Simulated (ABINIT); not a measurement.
# In2S3 (R-3c): G0W0 in ABINIT against the screening cutoff in the self-energy

How does the gap of In2S3 (R-3c) converge in the screening cutoff in the self-energy?

Program: ABINIT 10.8.3. Level of theory: PBEsol and many-body steps on it, plane waves. Results are calculated unless marked as measured.

### 1. The structure

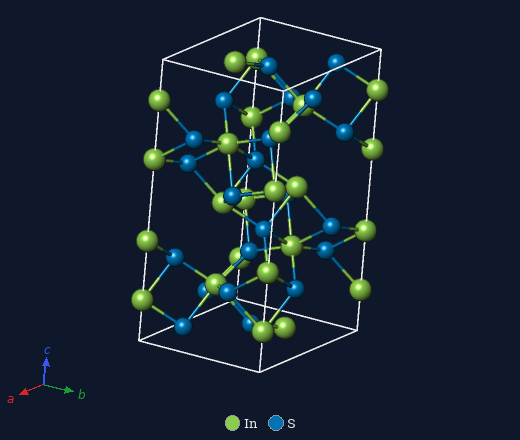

The starting structure, seen from a free direction (indium green, sulfur blue). This picture shows the conventional cell, with its axes. Some periodic images of atoms are drawn too.

The cell and positions come from the Crystallography Open Database and are kept as given unless a step says otherwise.

### 2. Screening, 2×2×2 mesh, 398 bands, screening to 176.9 eV

This step: ABINIT 10.8.3; RPA screening on PBEsol, plane waves, norm-conserving pseudopotentials.

The RPA dielectric matrix is built and inverted for each q.

run.abi reads:

```
acell 3*1.0 Angstrom
rprim 
  3.280500000020 1.893997558088 5.856666666700
  -3.280500000020 1.893997558088 5.856666666700
  0.000000000000 -3.787995116177 5.856666666700
ntypat 2
znucl 49 16
natom 10
typat 1 1 1 1 2 2 2 2 2 2
xred 
  0.355000000000 0.355000000000 0.355000000000
  0.145000000000 0.145000000000 0.145000000000
  0.645000000000 0.645000000000 0.645000000000
  0.855000000000 0.855000000000 0.855000000000
  0.560000000000 0.940000000000 0.250000000000
  0.250000000000 0.560000000000 0.940000000000
  0.940000000000 0.250000000000 0.560000000000
  0.440000000000 0.060000000000 0.750000000000
  0.750000000000 0.440000000000 0.060000000000
  0.060000000000 0.750000000000 0.440000000000
pp_dirpath "pseudos"
pseudos "In.upf, S.upf"
ecut 31
ngkpt 2 2 2
nshiftk 1
shiftk 0 0 0
kptopt 1
chksymbreak 0
istwfk *1
occopt 1
irdwfk 1
optdriver 3
nband 398
ecuteps 6.5
inclvkb 2
awtr 1
symchi 1
indata_prefix "in"
outdata_prefix "out"
tmpdata_prefix "tmp"
```

Command:

```sh
$ OMP_NUM_THREADS=1 mpirun -n 8 abinit run.abi > log
```

The log of the run:

```text
.Version 10.8.3 of ABINIT. v10.8.2 released Aug 2026.

 Symmetries : space group R-3 c (#167); Bravais hR (rhombohedral)
[... echo of the input left out ...]
== DATASET  1 ==================================================================
-   mpi_nproc: 8, omp_nthreads: 1 (-1 if OMP is not activated)

--- !DatasetInfo
iteration_state: {dtset: 1, }
dimensions: {natom: 10, nkpt: 4, mband: 398, nsppol: 1, nspinor: 1, nspden: 1, mpw: 12219, }
cutoff_energies: {ecut:  31.0, pawecutdg:  -1.0, }
electrons: {nelect:   8.80000000E+01, charge:   0.00000000E+00, occopt:   1.00000000E+00, tsmear:   1.00000000E-02, }

 SCREENING: Calculation of the susceptibility and dielectric matrices

 Based on a program developped by R.W. Godby, V. Olevano, G. Onida, and L. Reining.
 Incorporated in ABINIT by V. Olevano, G.-M. Rignanese, and M. Torrent.
.Using double precision arithmetic ; gwpc =  8

[... cell and pseudopotentials left out ...]
--------------------------------------------------------------------------------

 ==== K-mesh for the wavefunctions ====
 Number of points in the irreducible wedge :     4
[... list of points left out ...]
 Together with 12 symmetry operations and time-reversal symmetry
 yields     8 points in the full Brillouin Zone.

 ==== Q-mesh for the screening function ====
 Number of points in the irreducible wedge :     4
[... list of points left out ...]
 Together with 12 symmetry operations and time-reversal symmetry
 yields     8 points in the full Brillouin Zone.

 setmesh: FFT mesh size selected  =    50x   50x   50
          total number of points  =       125000

 vcoul_init : cutoff-mode = AUXILIARY_FUNCTION
 q-points for optical limit:   1
     1)      0.000010    0.000020    0.000030

- screening: taking advantage of time-reversal symmetry
- Maximum band index for partially occupied states nbvw = 44
- Remaining bands to be divided among processors   nbcw = 354
- Number of bands treated by each node ~44

 Number of electrons calculated from density =   88.0000; Expected =   88.0000
 average of density, n =  0.059726
 r_s =    1.5870
 omega_plasma =   23.5743 [eV]

 calculating chi0 at frequencies [eV] :
  1    0.000000E+00    0.000000E+00
  2    0.000000E+00    2.357426E+01

--------------------------------------------------------------------------------
  q-point number  1        q = ( 0.000000, 0.000000, 0.000000) [r.l.u.]
--------------------------------------------------------------------------------
[... chi0 elements left out ...]
 For q-point:  0.000010 0.000020 0.000030
  dielectric constant =  41.7150
  dielectric constant without local fields =  43.8409

  Average fulfillment of the sum rule on Im[epsilon] for q-point    1 :     85.15  [%]
[... wings left out ...]
  q-point number  2        q = ( 0.500000, 0.000000, 0.000000) [r.l.u.]
--------------------------------------------------------------------------------
[... chi0 elements left out ...]
  Average fulfillment of the sum rule on Im[epsilon] for q-point    2 :     91.10  [%]

 [... 2 further q-points ...]
```

It took 2.9 min on 8 MPI ranks of AMD EPYC 9B45 (Zen 5), shared host; peak memory 7.9 GiB; 23 min of CPU time.

This step gave:

```
ε∞ with local fields, on this mesh, along the program's q direction : 41.72
the same without local fields                                       : 43.84
plasma frequency                                                    : 23.57 eV
plane waves in the screening matrix                                 : 1183
```

Local fields lower ε∞ by 5 %. On a Γ-centred mesh this coarse the value itself is usually too large, while a short band sum pulls it down.

### 3. 0.7 Ha

This step: G0W0 on PBEsol, plane waves, norm-conserving pseudopotentials.

Edit run.abi of step 2 so:

```diff
@@ -31,8 +31,17 @@
 irdwfk 1
-optdriver 3
+optdriver 4
 nband 398
-ecuteps 6.5
-inclvkb 2
-awtr 1
-symchi 1
+gwcalctyp 0
+ecutsigx 31
+symsigma 1
+nkptgw 2
+kptgw 
+  0.5000000000 0.0000000000 0.0000000000
+  0.0000000000 0.0000000000 0.0000000000
+bdgw 
+  43 46
+  43 46
+ecuteps 0.7
+irdscr 1
+ppmodel 1
 indata_prefix "in"
```

The log of the run:

```text
.Version 10.8.3 of ABINIT. v10.8.2 released Aug 2026.

 Symmetries : space group R-3 c (#167); Bravais hR (rhombohedral)
[... echo of the input left out ...]
== DATASET  1 ==================================================================
-   mpi_nproc: 8, omp_nthreads: 1 (-1 if OMP is not activated)

--- !DatasetInfo
iteration_state: {dtset: 1, }
dimensions: {natom: 10, nkpt: 4, mband: 398, nsppol: 1, nspinor: 1, nspden: 1, mpw: 12219, }
cutoff_energies: {ecut:  31.0, pawecutdg:  -1.0, }
electrons: {nelect:   8.80000000E+01, charge:   0.00000000E+00, occopt:   1.00000000E+00, tsmear:   1.00000000E-02, }

 SIGMA: Calculation of the GW corrections

 Based on a program developped by R.W. Godby, V. Olevano, G. Onida, and L. Reining.
 Incorporated in ABINIT by V. Olevano, G.-M. Rignanese, and M. Torrent.
.Using double precision arithmetic ; gwpc =  8

[... cell and pseudopotentials left out ...]
--------------------------------------------------------------------------------

 ==== K-mesh for the wavefunctions ====
 Number of points in the irreducible wedge :     4
[... list of points left out ...]
 Together with 12 symmetry operations and time-reversal symmetry
 yields     8 points in the full Brillouin Zone.

 ==== Q-mesh for screening function ====
 Number of points in the irreducible wedge :     4
[... list of points left out ...]
 Together with 12 symmetry operations and time-reversal symmetry
 yields     8 points in the full Brillouin Zone.

 vcoul_init : cutoff-mode = AUXILIARY_FUNCTION
 q-points for optical limit:   1
     1)      0.000010    0.000020    0.000030
 setmesh: FFT mesh size selected  =    72x   72x   72
          total number of points  =       373248

 Number of electrons calculated from density =   88.0000; Expected =   88.0000
 average of density, n =  0.059726
 r_s =    1.5870
 omega_plasma =   23.5743 [eV]

 === KS Band Gaps ===
  >>>> For spin  1
   Minimum direct gap =   0.6855 [eV], located at k-point      :   0.0000  0.0000  0.0000
   Fundamental gap    =   0.6104 [eV], Top of valence bands at :   0.5000  0.0000  0.0000
                                       Bottom of conduction at :   0.0000  0.0000  0.0000
 SIGMA fundamental parameters:
 PLASMON POLE MODEL  1
 number of plane-waves for SigmaX                12219
 number of plane-waves for SigmaC and W             47
 number of plane-waves for wavefunctions         12219
 number of bands                                   398
 number of independent spin polarizations            1
 number of spinorial components                      1
 number of k-points in IBZ                           4
 number of q-points in IBZ                           4
 number of symmetry operations                      12
 number of k-points in BZ                            8
 number of q-points in BZ                            8
 number of frequencies for dSigma/dE                 9
 frequency step for dSigma/dE [eV]                0.25
 number of omega for Sigma on real axis              0
 max omega for Sigma on real axis  [eV]           0.00
 zcut for avoiding poles [eV]                     0.10

 EPSILON^-1 parameters (SCR file):
 dimension of the eps^-1 matrix on file           1183
 dimension of the eps^-1 matrix used                47
 number of plane-waves for wavefunctions         12219
 number of bands                                   398
 number of q-points in IBZ                           4
 number of frequencies                               2
 number of real frequencies                          1
 number of imag frequencies                          1

 matrix elements of self-energy operator (all in [eV])

 Perturbative Calculation

--- !SelfEnergy_ee
iteration_state: {dtset: 1, }
kpoint     : [   0.500,    0.000,    0.000, ]
spin       : 1
KS_gap     :    2.398
QP_gap     :    2.888
Delta_QP_KS:    0.490
data: !SigmaeeData |
     Band     E0 <VxcDFT>   SigX SigC(E0)      Z dSigC/dE  Sig(E)    E-E0       E
       43   4.173 -13.255 -15.488   2.557   0.807  -0.240 -12.993   0.261   4.434
       44   4.173 -13.255 -15.488   2.557   0.807  -0.240 -12.993   0.261   4.434
       45   6.570 -12.226  -8.492  -2.816   0.819  -0.221 -11.474   0.751   7.322
       46   6.570 -12.226  -8.492  -2.816   0.819  -0.221 -11.474   0.751   7.322

--- !SelfEnergy_ee
iteration_state: {dtset: 1, }
kpoint     : [   0.000,    0.000,    0.000, ]
spin       : 1
KS_gap     :    0.685
QP_gap     :    1.243
Delta_QP_KS:    0.557
data: !SigmaeeData |
     Band     E0 <VxcDFT>   SigX SigC(E0)      Z dSigC/dE  Sig(E)    E-E0       E
       43   4.098 -13.116 -15.484   2.617   0.805  -0.242 -12.915   0.200   4.298
       44   4.098 -13.116 -15.484   2.617   0.805  -0.242 -12.915   0.200   4.298
       45   4.783 -12.975  -9.150  -2.906   0.824  -0.214 -12.218   0.758   5.541
       46   6.558 -12.534  -9.099  -2.554   0.816  -0.226 -11.815   0.719   7.277

== END DATASET(S) ==============================================================
================================================================================

 -outvars: echo values of variables after computation  --------
           etotal      0.0000000000E+00
            nband         398
             nkpt           4
          spgroup         167
 [... the other variables as echoed above ...]

 Calculation completed.
```

The job ended after 4.8 s (8 MPI ranks; peak memory 2.9 GiB; 36 s of CPU time).

Numbers from this step:

```
G0W0 gap on the points computed              : 1.107 eV
starting gap on the mesh                     : 0.6106 eV
k of the valence top                         : 0.5, 0, 0
k of the conduction bottom                   : 0, 0, 0
Z at the valence top                         : 0.807
Z at the conduction bottom                   : 0.824
least direct G0W0 gap on the computed points : 1.243 eV
```

### 4. 1.3 Ha

Edit run.abi of step 3 so:

```diff
@@ -43,3 +43,3 @@
   43 46
-ecuteps 0.7
+ecuteps 1.3
 irdscr 1
```

The log of the run:

```text
.Version 10.8.3 of ABINIT. v10.8.2 released Aug 2026.

 Symmetries : space group R-3 c (#167); Bravais hR (rhombohedral)
[... echo of the input left out ...]
== DATASET  1 ==================================================================
-   mpi_nproc: 8, omp_nthreads: 1 (-1 if OMP is not activated)

--- !DatasetInfo
iteration_state: {dtset: 1, }
dimensions: {natom: 10, nkpt: 4, mband: 398, nsppol: 1, nspinor: 1, nspden: 1, mpw: 12219, }
cutoff_energies: {ecut:  31.0, pawecutdg:  -1.0, }
electrons: {nelect:   8.80000000E+01, charge:   0.00000000E+00, occopt:   1.00000000E+00, tsmear:   1.00000000E-02, }

 SIGMA: Calculation of the GW corrections

 Based on a program developped by R.W. Godby, V. Olevano, G. Onida, and L. Reining.
 Incorporated in ABINIT by V. Olevano, G.-M. Rignanese, and M. Torrent.
.Using double precision arithmetic ; gwpc =  8

[... cell and pseudopotentials left out ...]
--------------------------------------------------------------------------------

 ==== K-mesh for the wavefunctions ====
 Number of points in the irreducible wedge :     4
[... list of points left out ...]
 Together with 12 symmetry operations and time-reversal symmetry
 yields     8 points in the full Brillouin Zone.

 ==== Q-mesh for screening function ====
 Number of points in the irreducible wedge :     4
[... list of points left out ...]
 Together with 12 symmetry operations and time-reversal symmetry
 yields     8 points in the full Brillouin Zone.

 vcoul_init : cutoff-mode = AUXILIARY_FUNCTION
 q-points for optical limit:   1
     1)      0.000010    0.000020    0.000030
 setmesh: FFT mesh size selected  =    72x   72x   72
          total number of points  =       373248

 Number of electrons calculated from density =   88.0000; Expected =   88.0000
[...]
number of omega for Sigma on real axis              0
 max omega for Sigma on real axis  [eV]           0.00
 zcut for avoiding poles [eV]                     0.10

 EPSILON^-1 parameters (SCR file):
 dimension of the eps^-1 matrix on file           1183
 dimension of the eps^-1 matrix used               113
 number of plane-waves for wavefunctions         12219
 number of bands                                   398
 number of q-points in IBZ                           4
 number of frequencies                               2
 number of real frequencies                          1
 number of imag frequencies                          1

 matrix elements of self-energy operator (all in [eV])

 Perturbative Calculation

--- !SelfEnergy_ee
iteration_state: {dtset: 1, }
kpoint     : [   0.500,    0.000,    0.000, ]
spin       : 1
KS_gap     :    2.398
QP_gap     :    2.782
Delta_QP_KS:    0.385
data: !SigmaeeData |
     Band     E0 <VxcDFT>   SigX SigC(E0)      Z dSigC/dE  Sig(E)    E-E0       E
       43   4.173 -13.255 -15.488   2.420   0.788  -0.270 -13.107   0.147   4.320
       44   4.173 -13.255 -15.488   2.420   0.788  -0.270 -13.107   0.147   4.320
       45   6.570 -12.226  -8.492  -3.072   0.805  -0.242 -11.694   0.532   7.102
[...]
--- !SelfEnergy_ee
iteration_state: {dtset: 1, }
kpoint     : [   0.000,    0.000,    0.000, ]
spin       : 1
KS_gap     :    0.685
QP_gap     :    1.137
Delta_QP_KS:    0.451
data: !SigmaeeData |
     Band     E0 <VxcDFT>   SigX SigC(E0)      Z dSigC/dE  Sig(E)    E-E0       E
[...]
45   4.783 -12.975  -9.150  -3.147   0.810  -0.235 -12.426   0.549   5.332
       46   6.558 -12.534  -9.099  -2.806   0.800  -0.250 -12.030   0.503   7.061

== END DATASET(S) ==============================================================
================================================================================

 -outvars: echo values of variables after computation  --------
           etotal      0.0000000000E+00
            nband         398
             nkpt           4
          spgroup         167
 [... the other variables as echoed above ...]

 Calculation completed.
```

It took 5.3 s on 8 MPI ranks; peak memory 2.9 GiB.

This step gave:

```
G0W0 gap on the points computed              : 1.012 eV
starting gap on the mesh                     : 0.6106 eV
k of the valence top                         : 0.5, 0, 0
k of the conduction bottom                   : 0, 0, 0
Z at the valence top                         : 0.788
Z at the conduction bottom                   : 0.81
least direct G0W0 gap on the computed points : 1.137 eV
```

### 5. 2.3 Ha

The self-energy is evaluated for the states that the input lists, and the levels follow from it, in one-shot runs by the linearised quasiparticle equation.

Edit run.abi of step 4 so:

```diff
@@ -43,3 +43,3 @@
   43 46
-ecuteps 1.3
+ecuteps 2.3
 irdscr 1
```

The log of the run:

```text
.Version 10.8.3 of ABINIT. v10.8.2 released Aug 2026.

 Symmetries : space group R-3 c (#167); Bravais hR (rhombohedral)
[... echo of the input left out ...]
== DATASET  1 ==================================================================
-   mpi_nproc: 8, omp_nthreads: 1 (-1 if OMP is not activated)

--- !DatasetInfo
iteration_state: {dtset: 1, }
dimensions: {natom: 10, nkpt: 4, mband: 398, nsppol: 1, nspinor: 1, nspden: 1, mpw: 12219, }
cutoff_energies: {ecut:  31.0, pawecutdg:  -1.0, }
[...]
Band     E0 <VxcDFT>   SigX SigC(E0)      Z dSigC/dE  Sig(E)    E-E0       E
[...]
45   4.783 -12.975  -9.150  -3.308   0.801  -0.249 -12.561   0.414   5.197
       46   6.558 -12.534  -9.099  -3.022   0.791  -0.264 -12.207   0.327   6.885

== END DATASET(S) ==============================================================
================================================================================

 -outvars: echo values of variables after computation  --------
           etotal      0.0000000000E+00
            nband         398
             nkpt           4
          spgroup         167
 [... the other variables as echoed above ...]

 Calculation completed.
```

The job ended after 9.2 s (8 MPI ranks; peak memory 4.2 GiB; 72 s of CPU time).

Numbers from this step:

| Item | Value |
| --- | --- |
| G0W0 gap on the points computed | 1.049 eV |
| starting gap on the mesh | 0.6106 eV |
| k of the valence top | 0.5, 0, 0 |
| k of the conduction bottom | 0, 0, 0 |
| least direct G0W0 gap on the computed points | 1.176 eV |

The gap on the mesh goes from 0.61 eV to 1.05 eV, a correction of +0.44 eV.

### 6. 3.2 Ha

Edit run.abi of step 5 so:

```diff
@@ -43,3 +43,3 @@
   43 46
-ecuteps 2.3
+ecuteps 3.2
 irdscr 1
```

The log of the run:

```text
.Version 10.8.3 of ABINIT. v10.8.2 released Aug 2026.

 Symmetries : space group R-3 c (#167); Bravais hR (rhombohedral)
[... echo of the input left out ...]
== DATASET  1 ==================================================================
-   mpi_nproc: 8, omp_nthreads: 1 (-1 if OMP is not activated)

--- !DatasetInfo
iteration_state: {dtset: 1, }
dimensions: {natom: 10, nkpt: 4, mband: 398, nsppol: 1, nspinor: 1, nspden: 1, mpw: 12219, }
cutoff_energies: {ecut:  31.0, pawecutdg:  -1.0, }
[...]
Band     E0 <VxcDFT>   SigX SigC(E0)      Z dSigC/dE  Sig(E)    E-E0       E
[...]
45   4.783 -12.975  -9.150  -3.372   0.798  -0.254 -12.613   0.362   5.145
       46   6.558 -12.534  -9.099  -3.092   0.788  -0.268 -12.263   0.270   6.828

== END DATASET(S) ==============================================================
================================================================================

 -outvars: echo values of variables after computation  --------
           etotal      0.0000000000E+00
            nband         398
             nkpt           4
          spgroup         167
 [... the other variables as echoed above ...]

 Calculation completed.
```

The job ended after 15 s (8 MPI ranks; peak memory 4.4 GiB; 1.9 min of CPU time).

This step gave:

| Item | Value |
| --- | --- |
| G0W0 gap on the points computed | 1.063 eV |
| starting gap on the mesh | 0.6106 eV |
| k of the valence top | 0.5, 0, 0 |
| k of the conduction bottom | 0, 0, 0 |
| least direct G0W0 gap on the computed points | 1.198 eV |

Against the run before, the gap moves by +0.014 eV.

[end of part 1 of 2]

[Paths, hosts, dates, memory and timing lines, banners, echoed tables and standing remarks are left out of the program output.]

[Logs are printed without paths, hosts, clocks, repeated set-up lines and the standing remarks that a program may print on its own settings, such as how far it seeks lower states.]

[Runs of the session that timed out or met a known fault of the program may be left out.]

[Hosts, paths, dates, database ids (printed as entryN), source tags and the programs' standing remarks are cut or masked in the printed files.]

[G0W0 gaps are taken among the corrected bands and points alone; a level outside them can change the order at an edge.]

[Where the unnamed code stands beside ABINIT at settings called matched, ABINIT's density can come from a denser mesh and the files from another edition; pairs whose starting gaps differed by over 0.03 eV were left out, so agreement reads better than it is.]
